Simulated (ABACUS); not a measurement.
# Au: band-structure run

- system: Au (Fm-3m, 1 atom in the cell)
- method: Kohn-Sham DFT of a periodic cell, LDA, PseudoDojo NC SR 0.4.1 LDA standard, no spin polarisation (ABACUS 3.10.1)

The structure derives from an entry of the Crystallography Open Database. It belongs to a series of runs on one base structure; here: bands on the converged density.

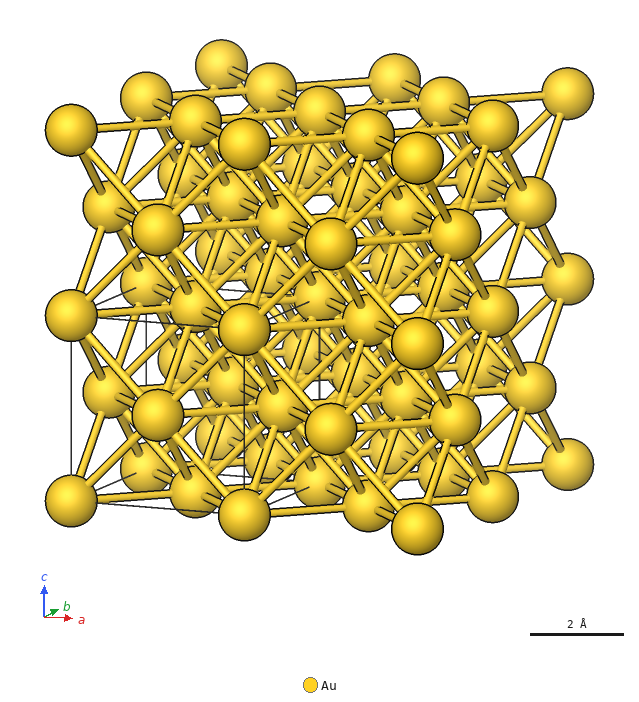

*The input geometry (ball-and-stick view of the cell 4 times as large as that of the calculation, set on its symmetry axes, repeated 2 × 2 × 2, seen slightly off an axis).*

Near neighbours in the crystal (not all of them lie inside the picture): Au has 12 Au at 2.88 Å.

Input:
```
INPUT_PARAMETERS
suffix              Au
calculation         nscf
basis_type          pw
pseudo_dir          ./
symmetry            -1
dft_functional      pz
ecutwfc             76.0
pseudo_rcut         10
nspin               1
nbands              20
ks_solver           dav
smearing_method     fd
smearing_sigma      0.00367493
scf_thr             1e-08
scf_nmax            100
mixing_type         broyden
mixing_beta         0.7
init_chg            file
pw_diag_thr         1e-07
out_band            1
kpar                4
```

File STRU:
```
ATOMIC_SPECIES
Au 196.9666 Au.upf

LATTICE_CONSTANT
5.4384893002

LATTICE_VECTORS
0.0000000000 0.7071067812 0.7071067812
0.7071067812 0.0000000000 0.7071067812
0.7071067812 0.7071067812 0.0000000000

ATOMIC_POSITIONS
Cartesian

Au
0.0
1
0.0000000000 0.0000000000 0.0000000000 1 1 1
```

File KPT:
```
K_POINTS
12
Line
0.00000000 0.00000000 0.00000000 10 // G
0.50000000 0.00000000 0.50000000 10 // X
0.50000000 0.25000000 0.75000000 10 // W
0.37500000 0.37500000 0.75000000 10 // K
0.00000000 0.00000000 0.00000000 10 // G
0.50000000 0.50000000 0.50000000 10 // L
0.62500000 0.25000000 0.62500000 10 // U
0.50000000 0.25000000 0.75000000 10 // W
0.50000000 0.50000000 0.50000000 10 // L
0.37500000 0.37500000 0.75000000 1 // K
0.62500000 0.25000000 0.62500000 10 // U
0.50000000 0.00000000 0.50000000 1 // X
```

Machine: 4 threads of Intel Xeon @ 2.90GHz (Ice Lake), 16 GiB of memory available, shared host.

Launch command:
```bash
OMP_NUM_THREADS=1 mpirun -np 4 abacus > log
```

Log:
```
ABACUS v3.10.1

               Atomic-orbital Based Ab-initio Computation at UStc

 ------------------------------------------------------------------------------------

 READING GENERAL INFORMATION
                           global_out_dir = OUT.Au/
                           global_in_card = INPUT
                               pseudo_dir = ./
                              orbital_dir =
                                    DSIZE = 4
                                    GSIZE = 1

 READING UNITCELL INFORMATION
                                    ntype = 1
                  lattice constant (Bohr) = 5.43849
              lattice constant (Angstrom) = 2.87792

 READING ATOM TYPE 1
                               atom label = Au
                      L=0, number of zeta = 1
                      L=1, number of zeta = 1
                      L=2, number of zeta = 1
             number of atom for this type = 1

                        TOTAL ATOM NUMBER = 1
CARTESIAN COORDINATES ( UNIT =       5.438489300200 Bohr ).
    atom                   x                   y                   z     mag                  vx                  vy                  vz
tauc_Au1            0.0000000000        0.0000000000        0.0000000000  0.0000        0.0000000000        0.0000000000        0.0000000000

                          Volume (Bohr^3) = 113.742
                             Volume (A^3) = 16.8548

 Lattice vectors: (Cartesian coordinate: in unit of a_0)
                   +0           +0.707107           +0.707107
            +0.707107                  +0           +0.707107
            +0.707107           +0.707107                  +0
 Reciprocal vectors: (Cartesian coordinate: in unit of 2 pi/a_0)
            -0.707107           +0.707107           +0.707107
            +0.707107           -0.707107           +0.707107
            +0.707107           +0.707107           -0.707107
 The esolver type has been set to : ksdft_pw

                PAO radial cut off (Bohr) = 10

 Read in pseudopotential file is Au.upf
                     pseudopotential type = NC
          exchange-correlation functional = SLAPWNOGXNOGC
                 nonlocal core correction = 1
                        valence electrons = 19
                                     lmax = 3
                           number of zeta = 4
                     number of projectors = 7
                           L of projector = 0
                           L of projector = 0
                           L of projector = 1
                           L of projector = 1
                           L of projector = 2
                           L of projector = 2
                           L of projector = 3
 XC functional updated to : pz
          exchange-correlation functional = PZ
     initial pseudo atomic orbital number = 10

 SETUP THE ELECTRONS NUMBER
            electron number of element Au = 19
      total electron number of element Au = 19
            AUTOSET number of electrons:  = 19
                           occupied bands = 10
                                   NBANDS = 20
                                   NLOCAL = 9

%%%%%%%%%%%%%%%%%%%%%%%%%%%%%%%%%%%%%%%%%%%%%%%%%%%%%%%%%%%%%%%%%%%%%%%%%%%%%%%%%%%%%%%%%%%%%%%%%%%%%%%%%%
 Warning: the number of valence electrons in pseudopotential > 11 for Au: [Xe] 4f14 5d10 6s1
 Pseudopotentials with additional electrons can yield (more) accurate outcomes, but may be less efficient.
 If you're confident that your chosen pseudopotential is appropriate, you can safely ignore this warning.
%%%%%%%%%%%%%%%%%%%%%%%%%%%%%%%%%%%%%%%%%%%%%%%%%%%%%%%%%%%%%%%%%%%%%%%%%%%%%%%%%%%%%%%%%%%%%%%%%%%%%%%%%%

 SETUP THE PLANE WAVE BASIS
 energy cutoff for charge/potential (unit:Ry) = 304
            fft grid for charge/potential = [ 32, 32, 32 ]
                        fft grid division = [ 1, 1, 1 ]
        big fft grid for charge/potential = [ 32, 32, 32 ]
                                     nbxx = 32768
                                     nrxx = 32768

 SETUP PLANE WAVES FOR CHARGE/POTENTIAL
                    number of plane waves = 10081
                         number of sticks = 613

 PARALLEL PW FOR CHARGE/POTENTIAL
     PROC   COLUMNS(POT)             PW
        1            613          10081
 --------------- sum -------------------
        1            613          10081
                            number of |g| = 153
                                  max |g| = 226
                                  min |g| = 0

----------- Double Check Mixing Parameters Begin ------------
mixing_type: broyden
mixing_beta: 0.7
mixing_gg0: 1
mixing_gg0_min: 0.1
mixing_ndim: 8
----------- Double Check Mixing Parameters End ------------

 SETUP K-POINTS
                                    nspin = 1
                                   nkstot = 102
K-POINTS DIRECT COORDINATES
 KPOINTS    DIRECT_X    DIRECT_Y    DIRECT_Z  WEIGHT
       1  0.00000000  0.00000000  0.00000000  1.0000
       2  0.05000000  0.00000000  0.05000000  1.0000
       3  0.10000000  0.00000000  0.10000000  1.0000
       4  0.15000000  0.00000000  0.15000000  1.0000
       5  0.20000000  0.00000000  0.20000000  1.0000
       6  0.25000000  0.00000000  0.25000000  1.0000
       7  0.30000000  0.00000000  0.30000000  1.0000
       8  0.35000000  0.00000000  0.35000000  1.0000
       9  0.40000000  0.00000000  0.40000000  1.0000
      10  0.45000000  0.00000000  0.45000000  1.0000
      11  0.50000000  0.00000000  0.50000000  1.0000
      12  0.50000000  0.02500000  0.52500000  1.0000
      13  0.50000000  0.05000000  0.55000000  1.0000
      14  0.50000000  0.07500000  0.57500000  1.0000
      15  0.50000000  0.10000000  0.60000000  1.0000
      16  0.50000000  0.12500000  0.62500000  1.0000
      17  0.50000000  0.15000000  0.65000000  1.0000
      18  0.50000000  0.17500000  0.67500000  1.0000
      19  0.50000000  0.20000000  0.70000000  1.0000
      20  0.50000000  0.22500000  0.72500000  1.0000
      21  0.50000000  0.25000000  0.75000000  1.0000
      22  0.48750000  0.26250000  0.75000000  1.0000
      23  0.47500000  0.27500000  0.75000000  1.0000
      24  0.46250000  0.28750000  0.75000000  1.0000
      25  0.45000000  0.30000000  0.75000000  1.0000
      26  0.43750000  0.31250000  0.75000000  1.0000
      27  0.42500000  0.32500000  0.75000000  1.0000
      28  0.41250000  0.33750000  0.75000000  1.0000
      29  0.40000000  0.35000000  0.75000000  1.0000
      30  0.38750000  0.36250000  0.75000000  1.0000
[... 72 further k points ...]

           k-point number in this process = 26
       minimum distributed K point number = 25

[... K-POINTS CARTESIAN COORDINATES: 26 rows ...]

[... K-POINTS DIRECT COORDINATES: 26 rows ...]

 SETUP PLANE WAVES FOR WAVE FUNCTIONS
     energy cutoff for wavefunc (unit:Ry) = 76
              fft grid for wave functions = [ 32, 32, 32 ]
                    number of plane waves = 1687
                         number of sticks = 187

 PARALLEL PW FOR WAVE FUNCTIONS
     PROC   COLUMNS(POT)             PW
        1            187           1687
 --------------- sum -------------------
        1            187           1687

 SETUP NONLOCAL PSEUDOPOTENTIALS IN PLANE WAVE BASIS
 Au non-local projectors:
 projector 1 L=0
 projector 2 L=0
 projector 3 L=1
 projector 4 L=1
 projector 5 L=2
 projector 6 L=2
 projector 7 L=3
      TOTAL NUMBER OF NONLOCAL PROJECTORS = 25

 Init Non-Local PseudoPotential table :
 Init Non-Local-Pseudopotential done.

                                     npwx = 1295

 Make real space PAO into reciprocal space.
       max mesh points in Pseudopotential = 1001
     dq(describe PAO in reciprocal space) = 0.01
                                    max q = 1050

 number of pseudo atomic orbitals for Au is 4
WARNING: norm of atomic wavefunction # 4 of atomic type Au is 0.999965, renormalized

 -------------------------------------------
 NONSELF-CONSISTENT
 -------------------------------------------
                                 init_chg = file
 try to read charge from file
 Read in the charge density: OUT.Au//Au-CHARGE-DENSITY.restart

 PW ALGORITHM --------------- ION=   1  ELEC=   1--------------------------------
 k(1/102) Iter steps (avg)=12 threshold=1e-07
 k(2/102) Iter steps (avg)=11 threshold=1e-07
 k(3/102) Iter steps (avg)=11 threshold=1e-07
 k(4/102) Iter steps (avg)=21 threshold=1e-07
 k(5/102) Iter steps (avg)=12 threshold=1e-07
 k(6/102) Iter steps (avg)=12 threshold=1e-07
 k(7/102) Iter steps (avg)=12 threshold=1e-07
 k(8/102) Iter steps (avg)=12 threshold=1e-07
 k(9/102) Iter steps (avg)=11 threshold=1e-07
 k(10/102) Iter steps (avg)=16 threshold=1e-07
 k(11/102) Iter steps (avg)=22 threshold=1e-07
 k(12/102) Iter steps (avg)=18 threshold=1e-07
 k(13/102) Iter steps (avg)=16 threshold=1e-07
 k(14/102) Iter steps (avg)=17 threshold=1e-07
 k(15/102) Iter steps (avg)=16 threshold=1e-07
 k(16/102) Iter steps (avg)=15 threshold=1e-07
 k(17/102) Iter steps (avg)=15 threshold=1e-07
 k(18/102) Iter steps (avg)=13 threshold=1e-07
 k(19/102) Iter steps (avg)=12 threshold=1e-07
 k(20/102) Iter steps (avg)=14 threshold=1e-07
 k(21/102) Iter steps (avg)=12 threshold=1e-07
 k(22/102) Iter steps (avg)=10 threshold=1e-07
 k(23/102) Iter steps (avg)=13 threshold=1e-07
 k(24/102) Iter steps (avg)=15 threshold=1e-07
 k(25/102) Iter steps (avg)=13 threshold=1e-07
 k(26/102) Iter steps (avg)=20 threshold=1e-07
[... levels at 26 k points of this process ...]

 Density error is 0.00000000000
                          Error Threshold = 1.00000000000e-07
----------------------------------------------------------
     Energy           Rydberg                 eV
----------------------------------------------------------
 E_KohnSham     -294.9556404231      -4013.0773669936
 E_KS(sigma->0) -294.9555548625      -4013.0762028820
 E_Harris       -294.9556404231      -4013.0773669936
 E_band         -15.2262779196       -207.1641390375
 E_one_elec     -81.0676575918       -1102.9820667613
 E_Hartree      51.5837887340        701.8334512102
 E_xc           -50.2726241720       -683.9941421518
 E_Ewald        -215.1989762721      -2927.9322810675
 E_entropy(-TS) -0.0001711212        -0.0023282232
 E_descf        0.0000000000         0.0000000000
 E_exx          0.0000000000         0.0000000000
 E_Fermi        1.6578481117         22.5561807379
----------------------------------------------------------

 charge density convergence is achieved
 final etot is -4013.0773670 eV
 EFERMI = 22.556180738 eV

 STATE ENERGY(eV) AND OCCUPATIONS    NSPIN == 1
 1/26 kpoint (Cartesian) = 0.0000 0.0000 0.0000 (1243 pws)
       1       -85.1590      0.0196078
       2       -36.2817      0.0196078
       3       -36.2817      0.0196078
       4       -36.2817      0.0196078
       5        10.5367      0.0196078
       6        15.8768      0.0196078
       7        15.8768      0.0196078
       8        15.8768      0.0196078
       9        17.4469      0.0196078
      10        17.4469      0.0196078
      11        35.0817        0.00000
      12        39.0708        0.00000
      13        39.0708        0.00000
      14        39.0708        0.00000
      15        44.1566        0.00000
      16        48.6337        0.00000
      17        48.6337        0.00000
      18        48.6337        0.00000
      19        50.2646        0.00000
      20        50.2646        0.00000

 2/26 kpoint (Cartesian) = 0.0000 0.070711 0.0000 (1251 pws)
       1       -85.1586      0.0196078
       2       -36.2872      0.0196078
       3       -36.2839      0.0196078
       4       -36.2839      0.0196078
       5        10.6551      0.0196078
       6        15.8142      0.0196078
       7        15.9306      0.0196078
       8        15.9306      0.0196078
       9        17.3794      0.0196078
      10        17.4736      0.0196078
      11        35.2290        0.00000
      12        38.6729        0.00000
      13        39.0115        0.00000
      14        39.0115        0.00000
      15        44.9137        0.00000
      16        47.4144        0.00000
      17        47.4144        0.00000
      18        48.7154        0.00000
      19        49.1033        0.00000
      20        51.6240        0.00000

 3/26 kpoint (Cartesian) = 0.0000 0.14142 0.0000 (1287 pws)
       1       -85.1574      0.0196078
       2       -36.3031      0.0196078
       3       -36.2901      0.0196078
       4       -36.2901      0.0196078
       5        11.0039      0.0196078
       6        15.6365      0.0196078
       7        16.0904      0.0196078
       8        16.0904      0.0196078
       9        17.1903      0.0196078
      10        17.5518      0.0196078
      11        35.6531        0.00000
      12        37.9294        0.00000
      13        38.7380        0.00000
      14        38.7380        0.00000
      15        46.0292        0.00000
      16        46.0292        0.00000
      17        46.1683        0.00000
      18        47.1666        0.00000
      19        48.9648        0.00000
      20        53.5043        0.00000

 4/26 kpoint (Cartesian) = 0.0000 0.21213 0.0000 (1295 pws)
       1       -85.1556      0.0196078
       2       -36.3276      0.0196078
       3       -36.2999      0.0196078
       4       -36.2999      0.0196078
       5        11.5606      0.0196078
       6        15.3712      0.0196078
       7        16.3519      0.0196078
       8        16.3519      0.0196078
       9        16.9219      0.0196078
      10        17.6755      0.0196078
      11        36.3036        0.00000
      12        37.2978        0.00000
      13        38.0377        0.00000
      14        38.0377        0.00000
      15        43.5443        0.00000
      16        45.3195        0.00000
      17        45.3195        0.00000
      18        49.2707        0.00000
      19        49.3942        0.00000
      20        54.3850        0.00000

 5/26 kpoint (Cartesian) = 0.0000 0.28284 0.0000 (1295 pws)
       1       -85.1533      0.0196078
       2       -36.3583      0.0196078
       3       -36.3122      0.0196078
       4       -36.3122      0.0196078
       5        12.2710      0.0196078
       6        15.0546      0.0196078
       7        16.6591      0.0196078
       8        16.7064      0.0196078
       9        16.7064      0.0196078
      10        17.8348      0.0196078
      11        36.8583        0.00000
      12        36.8583        0.00000
      13        36.9051        0.00000
      14        37.1056        0.00000
      15        40.5743        0.00000
      16        45.4398        0.00000
      17        45.4398        0.00000
      18        50.0238        0.00000
      19        51.9365        0.00000
      20        52.8574        0.00000

 6/26 kpoint (Cartesian) = 0.0000 0.35355 0.0000 (1283 pws)
       1       -85.1508      0.0196078
       2       -36.3921      0.0196078
       3       -36.3259      0.0196078
       4       -36.3259      0.0196078
       5        13.0044      0.0196078
       6        14.7235      0.0196078
       7        16.5671      0.0196078
       8        17.1387      0.0196078
       9        17.1387      0.0196078
      10        18.0161      0.0196078
      11        35.4126        0.00000
      12        35.4126        0.00000
      13        36.6208        0.00000
      14        37.7885        0.00000
      15        37.9703        0.00000
      16        46.2314        0.00000
      17        46.2314        0.00000
      18        50.8768        0.00000
      19        51.4284        0.00000
      20        54.4323        0.00000

[... levels at 20 further k points ...]

 --------------------------------------------
 !FINAL_ETOT_IS -4013.077366993603 eV
 --------------------------------------------

 Output bands in file: OUT.Au/BANDS_1.dat
```

Standard output:
```
ABACUS v3.10.1

               Atomic-orbital Based Ab-initio Computation at UStc

 dft_functional readin is: pz
 dft_functional in pseudopot file is: SLAPWNOGXNOGC
 Please make sure this is what you need

%%%%%%%%%%%%%%%%%%%%%%%%%%%%%%%%%%%%%%%%%%%%%%%%%%%%%%%%%%%%%%%%%%%%%%%%%%%%%%%%%%%%%%%%%%%%%%%%%%%%%%%%%
 Warning: the number of valence electrons in pseudopotential > 11 for Au: [Xe] 4f14 5d10 6s1
 Pseudopotentials with additional electrons can yield (more) accurate outcomes, but may be less efficient.
 If you're confident that your chosen pseudopotential is appropriate, you can safely ignore this warning.
%%%%%%%%%%%%%%%%%%%%%%%%%%%%%%%%%%%%%%%%%%%%%%%%%%%%%%%%%%%%%%%%%%%%%%%%%%%%%%%%%%%%%%%%%%%%%%%%%%%%%%%%%

 UNIFORM GRID DIM        : 32 * 32 * 32
 UNIFORM GRID DIM(BIG)   : 32 * 32 * 32
 ---------------------------------------------------------
 ---------------------------------------------------------
 SPIN    KPOINTS         PROCESSORS  THREADS
 1       102             4           4
 ---------------------------------------------------------
 Use plane wave basis
 ---------------------------------------------------------
 ELEMENT NATOM       XC
 Au      1
 ---------------------------------------------------------
 Initial plane wave basis and FFT box
 ---------------------------------------------------------
 -------------------------------------------
 NONSELF-CONSISTENT :
 -------------------------------------------
 START CHARGE      : file
 ITER       ETOT/eV          EDIFF/eV         DRHO     TIME/s
 DA1     -4.01307737e+03   0.00000000e+00   0.0000e+00   1.76
```

Results in brief:

| quantity | value |
| --- | --- |
| outcome | converged |
| space group (tolerance 0.01 Å) | Fm-3m (225) |
| electrons treated | 19 |
| Fermi energy of the self-consistent step | 20.535 eV |
| wall time | 2 s (CPU time 8.1 s) |
| peak memory | 0.36 GiB |

Notes:

Spin–orbit coupling is left out, which matters for Au.
